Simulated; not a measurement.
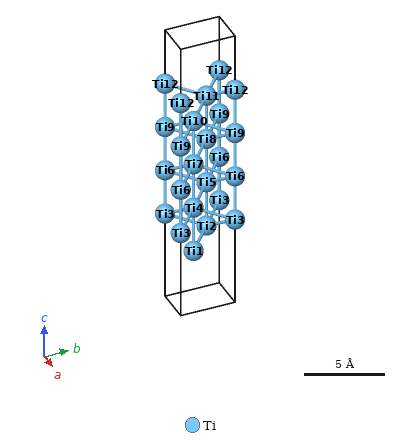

**Figure 1.** The structure (ball-and-stick view of the cell of the calculation, with the vacuum cut short, seen slightly off an axis; atoms are numbered from 1 in the order of the input). An atom can appear more than once, as a periodic image. Near neighbours in the periodic cell (some may lie outside the picture): Ti has 4 Ti at 2.82 Å; Ti has 7 Ti at 2.82 Å; Ti has 8 Ti at 2.82 Å.

## Ti: single-point calculation

System: Ti (slab, 12 atoms in the cell).
Method: DFT, r2SCAN, plane waves, PAW, no spin polarisation.

The structure derives from an entry of the Crystallography Open Database. Figures and captions count atoms from 1; the log counts them from 0 in places.

The input
```yaml
crystal:
  lattice:
    - [4.5987251532, 0.0, 0.0]
    - [-2.2993625766, 3.9826128077, 0.0]
    - [0.0, 0.0, 25.3258192515]
  atoms:
    - { symbol: Ti, position: [0.6666666667, 0.3333333333, 0.2961404694] }
    - { symbol: Ti, position: [0.3333333333, 0.6666666667, 0.3332058386] }
    - { symbol: Ti, position: [0.0, 0.0, 0.3702712078] }
    - { symbol: Ti, position: [0.6666666667, 0.3333333333, 0.407336577] }
    - { symbol: Ti, position: [0.3333333333, 0.6666666667, 0.4444019462] }
    - { symbol: Ti, position: [0.0, 0.0, 0.4814673154] }
    - { symbol: Ti, position: [0.6666666667, 0.3333333333, 0.5185326846] }
    - { symbol: Ti, position: [0.3333333333, 0.6666666667, 0.5555980538] }
    - { symbol: Ti, position: [0.0, 0.0, 0.592663423] }
    - { symbol: Ti, position: [0.6666666667, 0.3333333333, 0.6297287922] }
    - { symbol: Ti, position: [0.3333333333, 0.6666666667, 0.6667941614] }
    - { symbol: Ti, position: [0.0, 0.0, 0.7038595306] }
basis:
  ecutwfc: 500
  xc_grid: 2
kpoints:
  mp_grid: { grid: [9, 9, 1] }
hamiltonian:
  xc: r2scan
scf:
  occupations: { method: gaussian, width: 0.1 }
output:
  forces: true
  eigenvalues: true
  stress: true
efield:
  axis: 3
  dipole_correction: true
  ramp_width: 0.04
```

Machine: 2 threads of Arm Neoverse V2, 24 GiB of memory available, shared host.

Command:
```bash
dft run input.yaml --threads 2 --pin off --max-ram 5120MiB --backend cpu --events-out ev --progress --plain --runs-dir out
```

The program's output
```
Engine: dft, aarch64-unknown-linux-gnu
Pseudopotentials: kind: paw
Pseudopotential: Ti, paw, valence charge 12, recommended cutoff 500 eV (meta_gga), Ti.paw
Functional definition: r2SCAN
  parameter k0 = 0.174
  parameter k1 = 0.065
  parameter a1 = 4.9479
  exchange = r2scan_x(k0 = k0, k1 = k1, a1 = a1)
  correlation = r2scan_c
Crystal: 12 atoms, lattice volume = 463.841 Å³
Basis set: ecut = 500 eV, 11871 PW (Γ), exchange–correlation on 72×72×384 points (8 copies of the dense FFT grid, shifted against one another)
Bands: 87, of which v1, the nominal top of the filled ones, is band 72 counted from 1 (71 counted from 0)
Symmetry: 6 space group operations
k-points: 12 of 81 (time reversal used)
Non-local potential: Ti, projectors of the file, l = 0: 3, l = 1: 2, l = 2: 3, l = 3: 1
PAW form: soft (Blöchl's): semilocal exchange-correlation on the pseudo side does not see the compensation charge
PAW frozen core: Ti, regenerated for the run's functional (the file was generated under x = pbe(κ = 0.804, μ = 0.2195149727645171), c = pbe(β = 0.06672455060314922))
PAW one-centre angular grid: Ti, 590 points (default); XC on 160 Gauss nodes
Initial density: superposition of atomic densities (neutral atoms: chi_scale 0, normalization atom), corrected by the library's trained network
Initial wavefunctions: pseudopotential atomic-orbital guess
Functional: x = r2scan, c = r2scan; τ floored in thin density (d = 2e-4 eV/Å³)
SCF iter   1: F=—  HF=-30045.255878 eV  |F-HF|=—  |Δ(HF+E_count)|=         —  Δρ=1.41e-2  dr2=2.41e0  dr2_τ=1.14e-1  ethr=1.77e-3  p=0.000 e·Å  D=4.41e-14 V/Å  ΔV_dip=-0.00 eV  dr2_dipole=2.34e-8  V_vac-E_F(+/−)=3.16/3.16 eV  ⟨swp⟩=9.8  Hψ=5000  notcnv=0
efield: sawtooth ramp at fractional position 0.9800 (placed from the atoms, in the widest stretch of the axis that holds none; the zero of the levels goes with the place), width 0.0400; the density the first Hamiltonian is built on has a dipole p = 0.000 e·Å; the dipole correction subtracts the counter field D = 4.41e-14 V/Å, which shifts the + side's vacuum level by -0.00 eV against the − side's; the planar-averaged density in the ramp window peaks in size at 5.8e-5 e/Å³
preconditioner: auto → LDOS  [metal: Δε(μ)=0.001 eV  Ē_g=2.199 eV  σ=0.100 eV  W_gap=0.01  n_scr=96 (ndim 8)  ℏωp=11.9 eV  f_vac=0.472  D(μ)=29.76/eV (n_scr^D=344)  β→1.0]
SCF iter   2: F=—  HF=-30045.485260 eV  |F-HF|=—  |Δ(HF+E_count)|=   2.29e-1  Δρ=8.58e-3  dr2=3.27e-1  dr2_τ=3.28e-2  ethr=1.67e-3  p=0.000 e·Å  D=6.69e-6 V/Å  ΔV_dip=-0.00 eV  dr2_dipole=2.88e-8  V_vac-E_F(+/−)=3.29/3.29 eV  ⟨swp⟩=3.7  Hψ=2218  notcnv=0  defer=31
SCF iter   3: F=—  HF=-30045.461114 eV  |F-HF|=—  |Δ(HF+E_count)|=   2.41e-2  Δρ=3.74e-3  dr2=1.13e-1  dr2_τ=3.11e-3  ethr=2.27e-4  p=0.000 e·Å  D=6.08e-6 V/Å  ΔV_dip=-0.00 eV  dr2_dipole=2.24e-9  V_vac-E_F(+/−)=3.31/3.31 eV  ⟨swp⟩=2.3  Hψ=1961  notcnv=0  defer=31
SCF iter   4: F=—  HF=-30045.457282 eV  |F-HF|=—  |Δ(HF+E_count)|=   3.83e-3  Δρ=1.87e-3  dr2=6.82e-2  dr2_τ=3.12e-4  ethr=7.86e-5  p=0.000 e·Å  D=5.54e-6 V/Å  ΔV_dip=-0.00 eV  dr2_dipole=7.29e-10  V_vac-E_F(+/−)=3.37/3.37 eV  ⟨swp⟩=2.0  Hψ=1353  notcnv=0  defer=31
SCF iter   5: F=—  HF=-30045.455933 eV  |F-HF|=—  |Δ(HF+E_count)|=   1.35e-3  Δρ=6.64e-4  dr2=1.17e-2  dr2_τ=5.03e-5  ethr=4.74e-5  p=0.000 e·Å  D=3.65e-6 V/Å  ΔV_dip=-0.00 eV  dr2_dipole=5.89e-9  V_vac-E_F(+/−)=3.41/3.41 eV  ⟨swp⟩=1.2  Hψ=1015  notcnv=0  defer=31
SCF iter   6: F=—  HF=-30045.455908 eV  |F-HF|=—  |Δ(HF+E_count)|=   2.51e-5  Δρ=3.10e-4  dr2=1.28e-3  dr2_τ=3.27e-5  ethr=8.11e-6  p=0.000 e·Å  D=1.13e-6 V/Å  ΔV_dip=-0.00 eV  dr2_dipole=6.51e-10  V_vac-E_F(+/−)=3.42/3.42 eV  ⟨swp⟩=2.0  Hψ=1307  notcnv=0  defer=31
SCF iter   7: F=—  HF=-30045.455908 eV  |F-HF|=—  |Δ(HF+E_count)|=   2.45e-7  Δρ=9.15e-5  dr2=8.78e-5  dr2_τ=1.33e-6  ethr=8.91e-7  p=0.000 e·Å  D=4.91e-7 V/Å  ΔV_dip=-0.00 eV  dr2_dipole=5.22e-11  V_vac-E_F(+/−)=3.42/3.42 eV  ⟨swp⟩=2.2  Hψ=1252  notcnv=0  defer=31
SCF iter   8: F=—  HF=-30045.455946 eV  |F-HF|=—  |Δ(HF+E_count)|=   3.84e-5  Δρ=2.04e-5  dr2=3.04e-6  dr2_τ=1.42e-7  ethr=6.10e-8  p=0.000 e·Å  D=2.11e-7 V/Å  ΔV_dip=-0.00 eV  dr2_dipole=1.84e-11  V_vac-E_F(+/−)=3.42/3.42 eV  ⟨swp⟩=2.1  Hψ=1322  notcnv=0  defer=31
SCF iter   9: F=—  HF=-30045.455948 eV  |F-HF|=—  |Δ(HF+E_count)|=   1.23e-6  Δρ=1.75e-5  dr2=4.84e-6  dr2_τ=6.58e-8  ethr=2.11e-9  p=0.000 e·Å  D=1.29e-7 V/Å  ΔV_dip=-0.00 eV  dr2_dipole=1.95e-12  V_vac-E_F(+/−)=3.42/3.42 eV  ⟨swp⟩=2.9  Hψ=1831  notcnv=0  defer=31
SCF iter  10: F=—  HF=-30045.455948 eV  |F-HF|=—  |Δ(HF+E_count)|=   4.30e-8  Δρ=5.92e-6  dr2=2.87e-7  dr2_τ=2.79e-9  ethr=2.11e-9  p=0.000 e·Å  D=4.76e-8 V/Å  ΔV_dip=-0.00 eV  dr2_dipole=3.18e-13  V_vac-E_F(+/−)=3.42/3.42 eV  ⟨swp⟩=1.9  Hψ=1073  notcnv=0  defer=31
SCF iter  11: F=-30045.455948 eV  HF=-30045.455948 eV  |F-HF|=3.67e-9  |Δ(HF+E_count)|=   7.56e-9  Δρ=1.33e-6  dr2=1.78e-8  dr2_τ=5.59e-10  ethr=6.94e-11  p=0.000 e·Å  D=8.94e-9 V/Å  ΔV_dip=-0.00 eV  dr2_dipole=5.09e-13  V_vac-E_F(+/−)=3.42/3.42 eV  ⟨swp⟩=15.9  Hψ=4266  notcnv=0
SCF 1 converged in 11 iterations: F = -30045.455948 eV  dr2 = 1.78e-8
  greatest PAW one-centre occupation: 1.000 electrons in one spin orbital (limit 2), on the Ti atom at site 0 (counted from 0), in its partial waves of l = 1
```

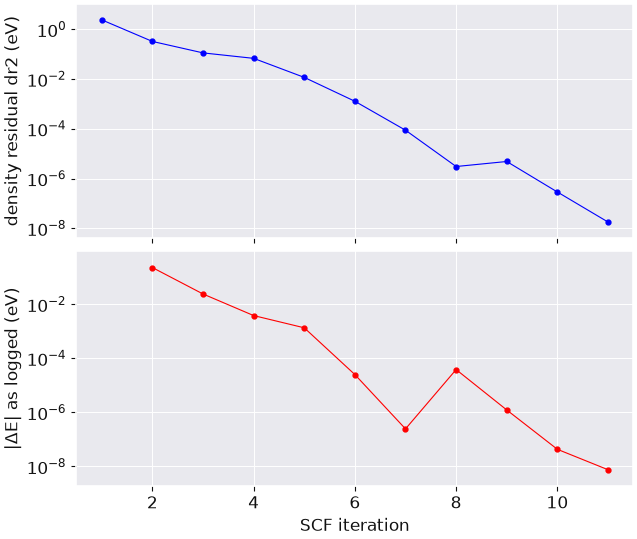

**Figure 2.** Convergence of the self-consistent field: density residual dr2 and size of the energy change against the SCF iteration. The residual falls almost steadily, with no more than small rises.

```
SCF converged after 11 iterations
Free energy (F): -30045.455948 eV
Harris-Foulkes:  -30045.455948 eV  (|F-HF|=3.67e-9)
Internal energy: -30045.305164 eV  (E = F + TS)
E sigma→0 (E₀):  -30045.380556 eV
Entropy (-TS):   -0.150783 eV (-12.565 meV/atom)
Fermi energy:    4.134258 eV
Dipole field:    D = -0.000001 V/Å  (p = -0.000002 e·Å, saw-weighted, corrected)
Work function:   Φ+ = 3.4173 eV   Φ− = 3.4173 eV
Levels:          The Fermi level and band energies are counted from a zero that moves with the ramp; work functions are not
--- Per-component energies (eV) ---
  E_band       = -3349.794591
  E_kinetic    = 3259.186069
  E_local      = -142883.679880  (includes V_loc(G=0)·N_el)
  E_nonlocal   = 97.564660
  E_hartree    = 69907.084967
  E_xc         = -1104.654819
  E_vxc        = -1580.463398  (∫ρ·V_xc dr)
  E_paw        = -12683.964611  (= ΣΔE_a)
  E_vpaw       = -2166.799763  (= ΣTr[D̂ρ^β])
  E_aug_tail   = 0.001090  (compensation charges beyond the density's cutoff)
  E_vtau       = 110.195723  (kinetic-family band-sum trace: ∫τ·v_τ [+ j·A + Jᵃ·Aᵃ] dr)
  E_efield     = 0.000000  (sawtooth field / dipole correction)
  E_vefield    = 0.000000  (∫n·V_field dr)
  E_ewald      = 53366.198845
  E_core_change = -3.041486  (= ΣΔE_core)
  E_smearing   = -0.150783  (= −TS)
  E_closure    = -0.000000  (closes the sum)
  Σ components = -30045.455948   (vs F -30045.455948, Δ=0.00e0)
--- Forces (eV/Å), atoms counted from 1 ---
  atom   1  Ti    -0.00000000     0.00000000     0.76853548
  atom   2  Ti     0.00000000     0.00000000     1.18438687
  atom   3  Ti    -0.00000000     0.00000000    -0.87512580
  atom   4  Ti     0.00000000     0.00000000    -0.91370393
  atom   5  Ti    -0.00000000    -0.00000000    -0.05711273
  atom   6  Ti    -0.00000000     0.00000000    -0.00773007
  atom   7  Ti     0.00000000    -0.00000000     0.00773057
  atom   8  Ti     0.00000000     0.00000000     0.05711256
  atom   9  Ti    -0.00000000    -0.00000000     0.91370345
  atom  10  Ti     0.00000000    -0.00000000     0.87512575
  atom  11  Ti    -0.00000000     0.00000000    -1.18438668
  atom  12  Ti     0.00000000    -0.00000000    -0.76853555
  max |Σ_I F_I| component: 6.91e-8 eV/Å
--- Stress (GPa, compression-positive) ---
       -2.040418      -0.000000       0.000000
       -0.000000      -2.040418      -0.000000
        0.000000      -0.000000      -2.671505
  P = ⅓ Tr σ = -2.2508 GPa (-22.508 kbar)
--- Band table (eV; the first three rows and the last of 12) ---
  k-point 0: bands = ["-55.4145", "-55.4145", "-54.8409", "-54.8351", "-54.7627", "-54.7509", "-54.7199", "-54.7043", "-54.6749", "-54.6375", "-54.6090", "-54.5595", "-30.6881", "-30.6874", "-30.6315", "-30.6315", "-30.6315", "-30.6315", "-30.1447", "-30.1447", "-30.1437", "-30.1437", "-30.1395", "-30.0987", "-30.0753", "-30.0699", "-30.0699", "-30.0653", "-30.0609", "-30.0609", "-30.0053", "-30.0053", "-29.9492", "-29.9311", "-29.9109", "-29.9109", "-29.8730", "-29.8138", "-29.8138", "-29.7435", "-29.7402", "-29.7402", "-29.7283", "-29.6655", "-29.6655", "-29.6575", "-29.5829", "-29.5829", "-1.9470", "-1.1624", "-0.0497", "1.2169", "1.9999", "1.9999", "2.4079", "2.4106", "2.4106", "2.9440", "2.9440", "3.2110", "3.2548", "3.3167", "3.3558", "3.3558", "3.4702", "3.4702", "3.4821", "3.4821", "3.6253", "3.6525", "3.6525", "3.9082", "3.9082", "4.0585", "4.0585", "4.2723", "4.2723", "4.3571", "4.6817", "4.7140", "4.7140", "4.9706", "5.1284", "5.1284", "5.6037", "5.9803", "5.9803"]
  k-point 1: bands = ["-55.4141", "-55.4141", "-54.8369", "-54.8316", "-54.7614", "-54.7511", "-54.7204", "-54.7062", "-54.6751", "-54.6380", "-54.6115", "-54.5632", "-30.6901", "-30.6894", "-30.6340", "-30.6340", "-30.6310", "-30.6310", "-30.1731", "-30.1689", "-30.1577", "-30.1571", "-30.1361", "-30.1061", "-30.0916", "-30.0756", "-30.0732", "-30.0575", "-30.0382", "-30.0280", "-29.9889", "-29.9854", "-29.9490", "-29.9339", "-29.9017", "-29.8904", "-29.8726", "-29.8096", "-29.8065", "-29.7462", "-29.7387", "-29.7373", "-29.7252", "-29.6862", "-29.6653", "-29.6467", "-29.5998", "-29.5834", "-1.8012", "-1.0269", "0.0631", "1.2841", "2.0578", "2.0814", "2.3803", "2.4081", "2.4923", "2.7687", "2.9544", "3.0137", "3.0433", "3.1898", "3.3375", "3.3661", "3.4484", "3.4775", "3.5532", "3.5837", "3.6980", "3.7193", "3.8216", "3.9238", "3.9500", "4.0813", "4.1154", "4.2959", "4.3170", "4.4658", "4.6920", "4.7078", "4.8108", "5.0080", "5.1074", "5.2417", "5.6023", "5.9479", "5.9597"]
  k-point 2: bands = ["-55.4132", "-55.4132", "-54.8258", "-54.8217", "-54.7590", "-54.7524", "-54.7220", "-54.7114", "-54.6745", "-54.6389", "-54.6182", "-54.5738", "-30.6951", "-30.6945", "-30.6404", "-30.6404", "-30.6295", "-30.6295", "-30.2176", "-30.2023", "-30.1864", "-30.1753", "-30.1471", "-30.1240", "-30.0961", "-30.0835", "-30.0767", "-30.0388", "-30.0152", "-29.9931", "-29.9697", "-29.9549", "-29.9195", "-29.9034", "-29.8956", "-29.8778", "-29.8584", "-29.8015", "-29.7983", "-29.7715", "-29.7349", "-29.7271", "-29.7221", "-29.6903", "-29.6651", "-29.6486", "-29.6344", "-29.5850", "-1.3768", "-0.6333", "0.3875", "1.4690", "2.2042", "2.3135", "2.3283", "2.3675", "2.3821", "2.5264", "2.7269", "2.8232", "2.8794", "3.2143", "3.2807", "3.3559", "3.4364", "3.5053", "3.5681", "3.6469", "3.7578", "3.8524", "3.9554", "4.0278", "4.0837", "4.2467", "4.2741", "4.3964", "4.4586", "4.5637", "4.6915", "4.7622", "4.8845", "5.0534", "5.1094", "5.4805", "5.7033", "5.8172", "5.9137"]
  k-point 11: bands = ["-55.4111", "-55.4111", "-54.7834", "-54.7831", "-54.7688", "-54.7688", "-54.7270", "-54.7270", "-54.6585", "-54.6288", "-54.6288", "-54.6288", "-30.7063", "-30.7063", "-30.6560", "-30.6560", "-30.6181", "-30.6180", "-30.2523", "-30.2216", "-30.2073", "-30.2073", "-30.1577", "-30.1577", "-30.1233", "-30.1233", "-30.1175", "-30.0170", "-30.0170", "-29.9841", "-29.9634", "-29.8847", "-29.8847", "-29.8643", "-29.8643", "-29.8547", "-29.7955", "-29.7941", "-29.7941", "-29.7586", "-29.7586", "-29.7313", "-29.7117", "-29.6955", "-29.6955", "-29.6223", "-29.6223", "-29.6103", "1.0313", "1.0313", "1.0424", "1.5994", "1.5994", "1.6339", "2.0780", "2.0780", "2.2214", "2.2778", "2.6945", "2.6945", "3.2683", "3.2683", "3.6242", "3.6977", "3.6977", "3.7354", "3.9469", "3.9469", "4.0172", "4.1877", "4.1877", "4.2031", "4.2282", "4.3668", "4.4167", "4.4167", "4.4630", "4.4630", "4.4770", "4.5388", "4.5388", "4.6264", "4.6950", "4.6950", "5.4475", "5.4475", "5.4852"]
```

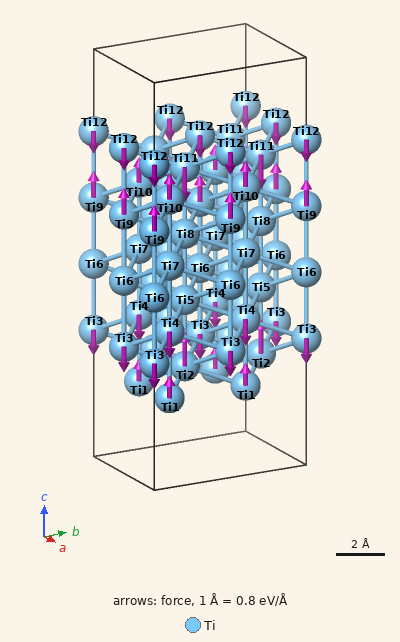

**Figure 3.** Forces on the atoms as pink arrows (ball-and-stick view of the 2 × 2 repeat of the cell, with the vacuum cut short, seen slightly off an axis; atoms are numbered from 1 in the order of the input); the smallest are left out. The largest act on Ti2, Ti11 (1.18 eV/Å); Ti4, Ti9 (0.91 eV/Å); Ti3, Ti10 (0.88 eV/Å); Ti1, Ti12 (0.77 eV/Å). The geometry is not a stationary point of this energy.

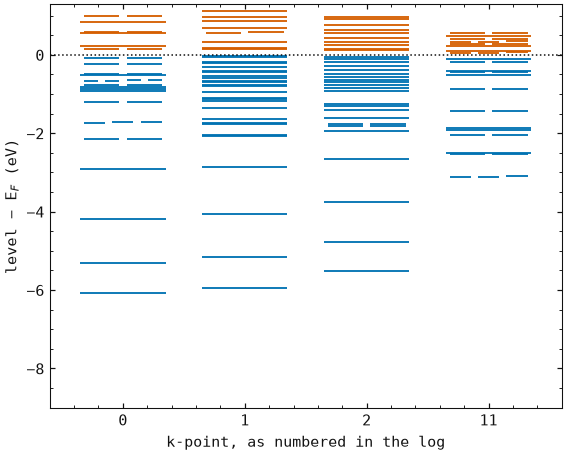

**Figure 4.** Kohn–Sham levels near the Fermi level (dotted) at the few k-points that the log prints; levels within 0.02 eV of each other stand side by side. The system is metallic on the full mesh.

Key numbers

| quantity | value |
| --- | --- |
| outcome | converged |
| electrons treated | 144 |
| free energy | −30045.4559 eV |
| Fermi energy | 4.134 eV |
| gap on the k-point mesh | none (metallic) |
| largest force (length of the vector) | 1.184 eV/Å |
| wall time | 52 s (CPU time 1.7 min) |
| peak memory | 1.2 GiB |

Settings chosen away from the usual ones: basis.xc_grid set to 2.
